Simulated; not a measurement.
# Simulated XPS, UPS and emission spectra of Li2O

Aim: the valence spectrum of Li2O from He I to hard X-rays, and which orbitals make each feature.

Program: an electronic-structure code. Level of theory: DFT, PBE, plane-wave PAW, default files, scalar-relativistic, in the first sound run; inputs show where later runs differ. Results are calculated unless marked as measured.

## (1) Starting point

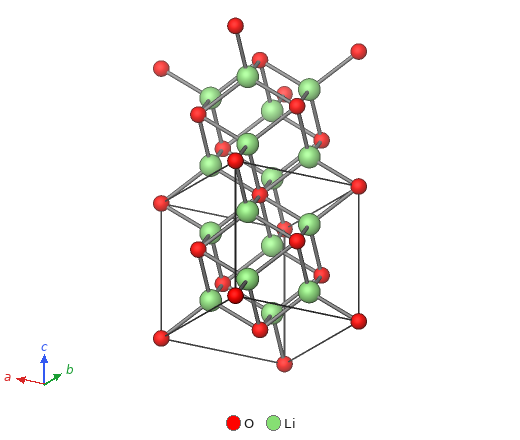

The cell as given, from a free direction (oxygen red, lithium green). 1×1×2 cells are drawn. This picture shows the conventional cell, with its axes. Some periodic images of atoms are drawn too.

## (2) Self-consistent run, DOS and bands

First the ground state, then the DOS by atom and shell, which the cross sections turn into spectra. The DOS is taken on a denser mesh than the density.

File input.yaml:

```yaml
crystal:
  lattice:
    - [0.0, 2.305, 2.305]
    - [2.305, 0.0, 2.305]
    - [2.305, 2.305, 0.0]
  atoms:
    - { symbol: O, position: [0.0, 0.0, 0.0] }
    - { symbol: Li, position: [0.75, 0.75, 0.75] }
    - { symbol: Li, position: [0.25, 0.25, 0.25] }
kpoints:
  mp_grid: { grid: [10, 10, 10] }
  band_path:
    path:
      - [[0.0, 0.0, 0.0], [0.5, 0.0, 0.5], [0.625, 0.25, 0.625]]
      - [[0.375, 0.375, 0.75], [0.0, 0.0, 0.0], [0.5, 0.5, 0.5], [0.5, 0.25, 0.75], [0.5, 0.0, 0.5]]
    npoints: 15
scf:
  occupations: { method: fermi_dirac, width: 0.02 }
  n_extra_bands: 10
hamiltonian:
  xc: pbe
  pseudopotentials: { kind: paw }
output:
  forces: true
  stress: true
  dos:
    projected: true
    de: 0.05
    e_range: [-28, 12]
    nscf_kmesh: { grid: [18, 18, 18] }
  fatbands: true
  write_density: true
  write_potential: true
  elf: true
  volumetric_format: npy
```

The run is started by

```bash
$ dft run input.yaml --threads 2 --pin off --max-ram 4096MiB --backend cpu --events-out ev --progress --plain --runs-dir out
```

Numbers of over 12 decimals in the logs are rounded to 6 here.

The program printed:

```text
scf.n_extra_bands = 10 over 6 filled bands (N_el = 12.0): the run solves 16 bands
Engine: dft, x86_64-unknown-linux-gnu
Pseudopotentials: kind: paw
Pseudopotential: O, paw, valence charge 6, recommended cutoff 420 eV (normal), O.paw
Pseudopotential: Li, paw, valence charge 3, recommended cutoff 420 eV (normal), Li.paw
Functional definition: PBE
  parameter kappa = 0.804
  parameter beta = 0.066725
  exchange = pbe_x(kappa = kappa, mu = beta*pi^2/3)
  correlation = pbe_c(beta = beta)
Crystal: 3 atoms, lattice volume = 24.493 Å³
Basis set: ecut = 420 eV, 531 PW (Γ), exchange–correlation on 48×48×48 points (8 copies of the dense FFT grid, shifted against one another)
Bands: 16, of which v1, the nominal top of the filled ones, is band 6 counted from 1 (5 counted from 0)
Symmetry: 48 space group operations
Space group: Fm-3m (ITA 225), of the structure as read, at distance tolerance 2.9e-5 Å
k-points: 47 of 1000
Non-local potential: O, projectors of the file, l = 0: 2, l = 1: 2, l = 2: 1
Non-local potential: Li, projectors of the file, l = 0: 3, l = 1: 2, l = 2: 1
PAW form: soft (Blöchl's): semilocal exchange-correlation on the pseudo side does not see the compensation charge
PAW one-centre angular grid: O, 110 points (default); XC on 64 Gauss nodes
PAW one-centre angular grid: Li, 110 points (default); XC on 64 Gauss nodes
Initial density: superposition of atomic densities (neutral atoms: chi_scale 0, normalization atom), corrected by the library's trained network
Initial wavefunctions: pseudopotential atomic-orbital guess
Functional: x = pbe(κ = 0.804, μ = 0.219515), c = pbe(β = 0.066725)
SCF iter   1: F=—  HF=-979.862034 eV  |F-HF|=—  |Δ(HF+E_count)|=         —  Δρ=4.92e-4  dr2=9.77e-6  ethr=1.77e-3  ⟨swp⟩=5.4  Hψ=3483  notcnv=0  defer=22
preconditioner: auto → none  [insulator: Δε(μ)=5.000 eV  Ē_g=22.676 eV  σ=0.020 eV  W_gap=1.00  n_scr=8 (ndim 8)  ℏωp=21.2 eV  f_vac=0.000  D(μ)=0.00/eV (n_scr^D=0)  ε∞_Penn≈1.9]
SCF iter   2: F=—  HF=-979.862076 eV  |F-HF|=—  |Δ(HF+E_count)|=   4.23e-5  Δρ=5.20e-4  dr2=5.00e-5  ethr=8.14e-8  ⟨swp⟩=2.7  Hψ=1399  notcnv=0  defer=193
SCF iter   3: F=—  HF=-979.862085 eV  |F-HF|=—  |Δ(HF+E_count)|=   9.05e-6  Δρ=2.81e-4  dr2=1.51e-5  ethr=8.14e-8  ⟨swp⟩=2.0  Hψ=679  notcnv=0  defer=193
iter 4 did not close the SCF: its close was put off for the readings that it lacked (scf_convergence_deferred on its scf_iter line)
SCF iter   4: F=-979.862093 eV  HF=-979.862093 eV  |F-HF|=3.15e-8  |Δ(HF+E_count)|=   7.28e-6  Δρ=1.95e-5  dr2=3.20e-8  ethr=8.14e-8  ⟨swp⟩=2.0  Hψ=719  notcnv=0  defer=193
iter 5 did not close the SCF: its close was put off for the readings that it lacked (scf_convergence_deferred on its scf_iter line)
SCF iter   5: F=-979.862093 eV  HF=-979.862093 eV  |F-HF|=1.23e-10  |Δ(HF+E_count)|=   3.35e-8  Δρ=9.95e-7  dr2=7.91e-11  ethr=2.67e-10  ⟨swp⟩=2.7  Hψ=725  notcnv=0  defer=193
SCF iter   6: F=-979.862093 eV  HF=-979.862093 eV  |F-HF|=7.96e-13  |Δ(HF+E_count)|=  1.35e-10  Δρ=8.37e-8  dr2=7.27e-13  ethr=1.00e-12  ⟨swp⟩=6.1  Hψ=3355  notcnv=0
SCF 1 converged in 6 iterations: F = -979.862093 eV  dr2 = 7.27e-13
  greatest PAW one-centre occupation: 1.000 electrons in one spin orbital (limit 2), on the Li atom at site 2 (counted from 0), in its partial waves of l = 0
NSCF: frozen V_eff on 92 k-points
NSCF: frozen V_eff on 195 k-points
SCF converged after 6 iterations
Free energy (F): -979.862093 eV
Harris-Foulkes:  -979.862093 eV  (|F-HF|=7.96e-13)
Internal energy: -979.862093 eV  (E = F + TS)
E sigma→0 (E₀):  -979.862093 eV
Fermi energy:    5.481385 eV
--- Per-component energies (eV) ---
  E_band       = -173.201126
  E_kinetic    = 222.819323
  E_local      = -566.641342  (includes V_loc(G=0)·N_el)
  E_nonlocal   = -18.067129
  E_hartree    = 187.352303
  E_xc         = -97.606382
  E_vxc        = -124.917179  (∫ρ·V_xc dr)
  E_paw        = -200.239975  (= ΣΔE_a)
  E_vpaw       = -61.102017  (= ΣTr[D̂ρ^β])
  E_aug_tail   = 0.002620  (compensation charges beyond the density's cutoff)
  E_ewald      = -507.481511
  E_smearing   = -0.000000  (= −TS)
  E_closure    = -0.000000  (closes the sum)
  Σ components = -979.862093   (vs F -979.862093, Δ=0.00e0)
--- Forces (eV/Å), atoms counted from 1 ---
  atom   1  O     -0.00000000    -0.00000000    -0.00000000
  atom   2  Li    -0.00000000    -0.00000000    -0.00000000
  atom   3  Li     0.00000000    -0.00000000     0.00000000
  max |Σ_I F_I| component: 7.40e-17 eV/Å
--- Stress (GPa, compression-positive) ---
        0.847779      -0.000000      -0.000000
        0.000000       0.847779       0.000000
        0.000000       0.000000       0.847779
  P = ⅓ Tr σ = 0.8478 GPa (8.478 kbar)
--- Band table (eV; the first three rows and the last of 47) ---
  k-point 0: bands = [... 2 lower, -12.4790, 2.9729, 2.9729, 2.9729, 8.2851, 14.9530, 14.9530, 14.9530, ... 6 higher]
  k-point 1: bands = [... 2 lower, -12.4596, 2.6321, 2.9262, 2.9262, 8.5603, 14.9731, 15.0995, 15.0995, ... 6 higher]
  k-point 2: bands = [... 2 lower, -12.4071, 1.8466, 2.8067, 2.8067, 9.2549, 14.9016, 15.3707, 15.3707, ... 6 higher]
  k-point 46: bands = [... 2 lower, -12.1987, 1.1796, 1.4454, 1.5116, 9.8622, 13.8328, 16.9706, 17.3395, ... 6 higher]
```

Elapsed: 1.3 s, on 2 threads of Intel Xeon 6975P-C (Granite Rapids), shared host; peak memory 0.35 GiB.

In the SCF lines HF is the Harris–Foulkes energy and dr2 the Hartree energy of the density residual, in eV; the loop may stop once dr2 is under the threshold and the program's other checks hold. Hψ counts applications of the Hamiltonian.

This step gave:

```
free energy                                    : -979.8621 eV
Fermi energy                                   : 5.481 eV
symmetry operations                            : 48
pressure                                       : 0.8478 GPa
gap on the k-mesh                              : 5.004 eV
zero of energy                                 : valence-band maximum
share of occupied states in no projected shell : 0.0187 of the occupied states in the window
gap on the path                                : 5.004 eV
least direct gap on the path                   : 5.312 eV
valence top on path                            : 0 eV
```

The electronic bands at the labelled points (eV, zero at the valence-band maximum; v1 is the highest filled band, c1 the lowest empty one):

```
    point     v3     v2     v1    c1
        Γ   0.00   0.00   0.00  5.31
        X  -1.60  -1.39  -1.39  5.00
        U  -2.02  -1.52  -1.09  6.58
jump to K  -2.02  -1.52  -1.09  6.58
        Γ   0.00   0.00   0.00  5.31
        L  -2.78  -0.45  -0.45  9.26
        W  -1.83  -1.49  -1.49  7.21
        X  -1.60  -1.39  -1.39  5.00
```

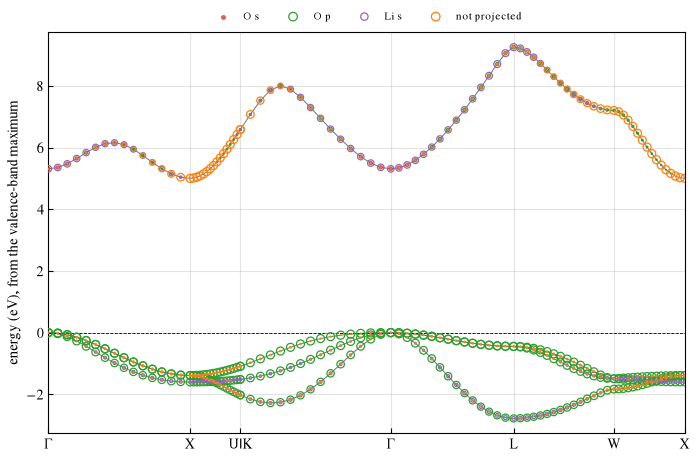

Electronic bands along the path; dots are coloured as in the legend, and their area grows with the weight.

The DOS has structure finer than the step of the table below, so its rows give means over 2 eV, whole bins alone (the curve runs from -16.9 to 14.5 eV). Peaks (eV: height): total -15.2: 14.0, -1.3: 3.61, 13.4: 2.36; O 2p -2.2: 1.81, -1.3: 3.30; Li 2s -15.3: 0.908, 7.7: 0.349, 10.4: 0.630, 13.6: 0.872; Li 2p* 7.2: 0.446, 10.5: 0.796, 12.4: 1.76, 13.4: 1.60; O 2s -15.2: 13.1.

* holds the states left over by the projection beside any projected weight of its own. Table of DOS by E, zero at the valence-band maximum; means over each step; values in states/eV/cell:

```
E (eV)   total     O 2p   Li 2s  Li 2p*     O 2s
    -4       0        0       0       0        0
    -2    1.73     1.50   0.171  0.0438  0.00954
     0    1.27     1.22  0.0197  0.0309  0.00196
     2       0        0       0       0        0
     4  8.7e-5        0  4.1e-6  8.1e-5        0
     6   0.452   0.0421   0.179   0.187   0.0442
     8   0.545   0.0712   0.234   0.215   0.0244
    10   0.438  0.00727   0.203   0.214   0.0139
    12    1.22   0.0294   0.292   0.890  0.00578
```

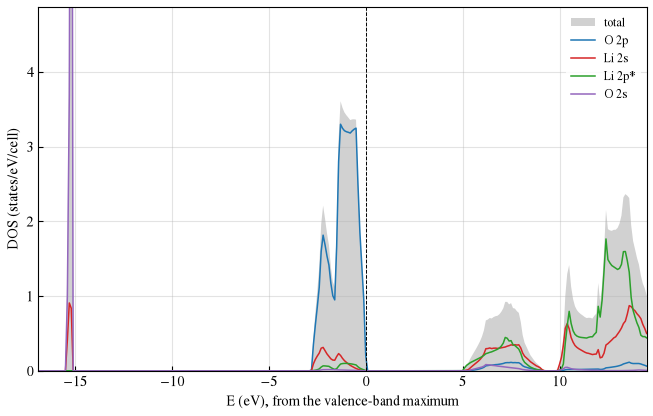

DOS, plotted against E. The peaks of deep states run off the scale.

Simulated valence spectra by photon energy, shown to 13 eV, since a deeper line would dwarf them at some energies; the 100 % can be that line's tail at the edge; this run's widths, added to any smearing of the DOS itself: Gaussian 0.3 eV, Lorentzian 0.2 eV plus 0.05 an eV of depth. Intensity against binding energy, zero at the valence-band maximum; values in % of the maximum within 13 eV:

```
binding energy (eV)  21.2 eV  40.8 eV  1486.7 eV  2150 eV  9251.7 eV
                  0     24.6     24.6       24.6     24.5       14.5
                  2     49.2     48.7       55.7     58.5       49.1
                  4     1.37     1.38       2.86     3.48       5.19
                  6    0.385    0.415       2.50     3.38       6.43
                  8    0.183    0.236       3.60     5.03       10.1
                 10    0.107    0.210       6.61     9.32       19.1
                 12        -    0.337       16.9     23.9       49.5
```

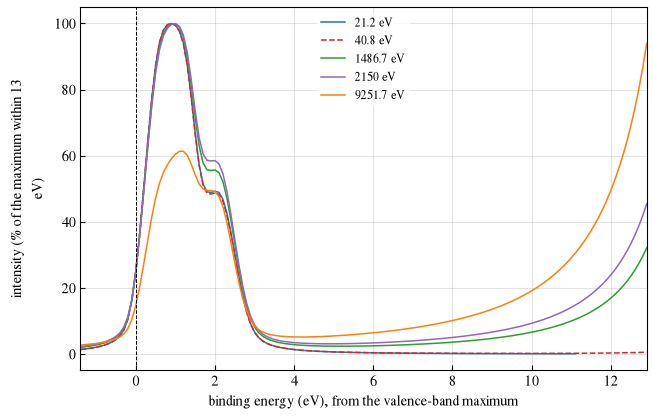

Intensity against binding energy.

Maxima picked by a test of local sharpness, so broad peaks and shoulders can be missing; peaks within 0.45 eV of a curve's cut are left out. Valence peaks, by row:

```
photon energy (eV)  binding energy (eV)  height (% of the maximum within 13 eV)  main shell  its share (%)
              21.2                 2.03                                   49.32        O 2p          96.83
              21.2               0.8801                                     100        O 2p          99.21
              40.8                15.23                                   11.46        O 2s          95.72
              40.8                 2.03                                   48.76        O 2p           98.3
              40.8               0.8801                                     100        O 2p          99.58
              1487                15.23                                   720.7        O 2s          99.85
              1487               0.9801                                     100        O 2p          93.18
              2150                15.23                                    1020        O 2s          99.88
              2150               0.9801                                     100        O 2p          90.52
              9252                15.23                                    2112        O 2s          99.93
              9252                 1.18                                   61.47        O 2p          64.12
```

Shapes are the site's partial DOS without matrix elements, which overweights lines from ligand s bands. Intensity, O K against emission energy less the core level's binding energy, zero at the valence-band maximum; read off at these points:

```
emission energy less the core level's binding energy (eV)  intensity, O K (% of the unpolarised maximum)
                                                      -16                                         0.0339
                                                      -15                                         0.0398
                                                      -14                                         0.0442
                                                      -13                                         0.0517
                                                      -12                                         0.0619
                                                      -11                                         0.0755
                                                      -10                                         0.0942
                                                       -9                                          0.121
                                                       -8                                          0.161
                                                       -7                                          0.226
                                                       -6                                          0.342
                                                       -5                                          0.586
                                                       -4                                           1.32
                                                       -3                                           10.3
                                                       -2                                           50.8
                                                       -1                                           99.2
                                                        0                                           34.9
                                                        1                                           2.12
```

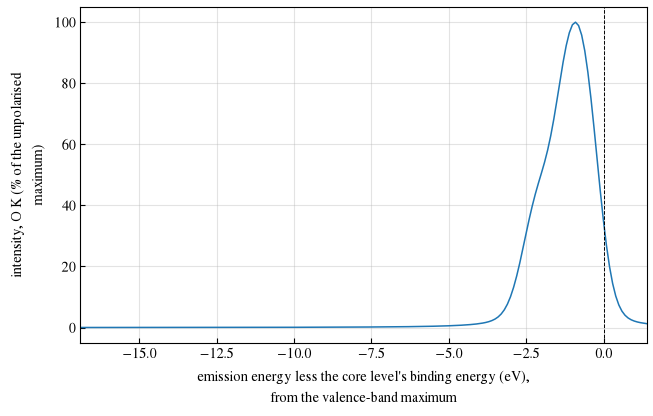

Intensity, O K against emission energy less the core level's binding energy.

Sums over each group's atoms; left-over states aren't shared out by site. Site centres, by row:

```
group  element  shell  occupied states  centre of occupied part (eV)  centre up to the window's top (eV)
   O1        O     2s              1.8                        -15.06                              -12.91
   O1        O     2p            5.446                        -1.183                             -0.3424
  Li2       Li     2s           0.5973                        -6.663                               8.025
```

Shapes are the site's partial DOS without matrix elements, which overweights lines from ligand s bands. Emission peaks, by row:

```
line  energy (eV)  height (%)
 O K      -0.9301         100
```

The broadened DOS, unweighted empty DOS has structure finer than the step of the table below, so its rows give means over 0.5 eV, whole bins alone (the curve runs from -0.955 to 13.8 eV). Peaks (eV: height): 7.34: 0.878, 10.54: 1.06, 13.44: 2.19.

Broadened DOS, unweighted empty DOS against E, zero at the valence-band maximum; means over each step:

```
E (eV)  broadened DOS, unweighted empty DOS (states/eV/cell)
   4.0                                                     0
   4.5                                               0.00105
   5.0                                                0.0433
   5.5                                                 0.216
   6.0                                                 0.482
   6.5                                                 0.696
   7.0                                                 0.809
   7.5                                                 0.850
   8.0                                                 0.596
   8.5                                                 0.239
   9.0                                                0.0646
   9.5                                                0.0132
  10.0                                                 0.303
  10.5                                                 0.970
  11.0                                                 0.826
  11.5                                                 0.739
  12.0                                                  1.07
  12.5                                                  1.75
  13.0                                                  2.00
  13.5                                                  2.11
```

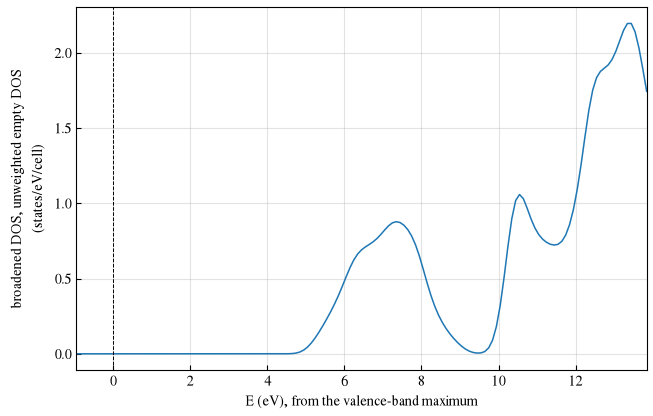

Broadened DOS, unweighted empty DOS, plotted against E.

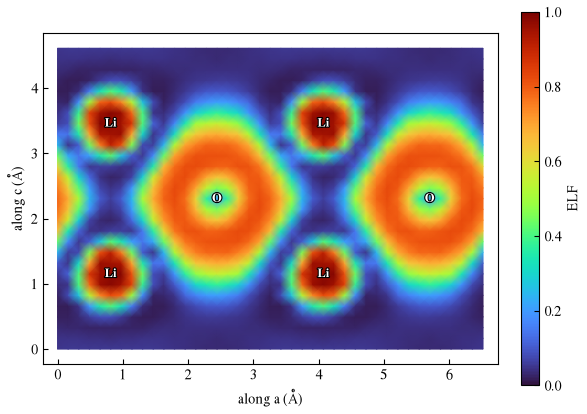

ELF in the ac plane of a cell with a along [110], b along [-110] and c along [001] of the cube at fractional y = 0.000, with atoms of O and Li within 0.2 Å of it. It is the smooth field of the valence electrons, not physical close to the nuclei. The map starts off the cell's origin, so that atoms lie inside it.

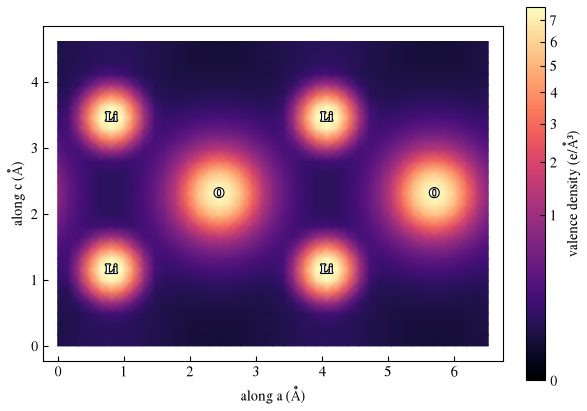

Valence density in the ac plane of a cell with a along [110], b along [-110] and c along [001] of the cube at fractional y = 0.000, with atoms of O and Li within 0.2 Å of it. It is the smooth field of the valence electrons, not physical close to the nuclei. The map starts off the cell's origin, so that atoms lie inside it. The colour scale is stretched toward low values.

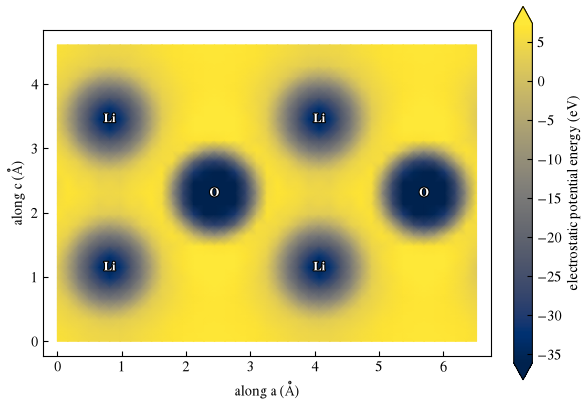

Electrostatic potential energy in the ac plane of a cell with a along [110], b along [-110] and c along [001] of the cube at fractional y = 0.000, with atoms of O and Li within 0.2 Å of it. With pseudopotentials it is smooth inside the atoms' cores, unlike the true potential. The map starts off the cell's origin, so that atoms lie inside it.

The spectra weight each projected shell by its atomic cross section (Dirac–Hartree–Slater) and angular factor, for unpolarised light with the analyser at 90° from the beam. Broadening, on top of any smearing of the DOS itself: a Gaussian of 0.3 eV and a Lorentzian of 0.2 eV plus 0.05 times the binding energy (full widths), Fermi edge at 300 K. Curves are cut 10 eV under the photon energy, above any shell that the free atom's threshold puts out of reach, or at the lower edge of the window: 11.2 eV at 21.2 eV, 16.9 eV at 40.8 eV, 16.9 eV at 1486.7 eV, 16.9 eV at 2150 eV and 16.9 eV at 9251.7 eV. A star in tables and legends marks shells that hold the states left over by the projection (1.9 % of the filled ones), a stand-in for orbitals that the files don't project on. Dipole terms alone, which is rough above 3 keV; no background, satellites or final-state effects.

How the area divides among the shells (%):

```
shell  21.2 eV  40.8 eV  1486.7 eV  2150 eV  9251.7 eV
 O 2s      0.0      8.4       86.3     90.2       97.5
 O 2p     98.4     90.6       13.3      9.5        2.3
```

At this level the gap is 5.00 eV on the path.

[end of part 1 of 3]

[Logs are printed without paths, hosts, clocks, repeated set-up lines and the standing remarks that a program may print on its own settings, such as how far it seeks lower states.]

[Hosts, paths, dates, database ids (printed as entryN), source tags and the programs' standing remarks are cut or masked in the printed files.]

[Maps of the electrostatic potential energy from the program leave out the sawtooth potential of an applied field or a dipole correction, so their vacuum need not be flat; work functions include it.]

[Peak lists hold at most the 14 tallest peaks of each spectrum; further lines can be left out.]
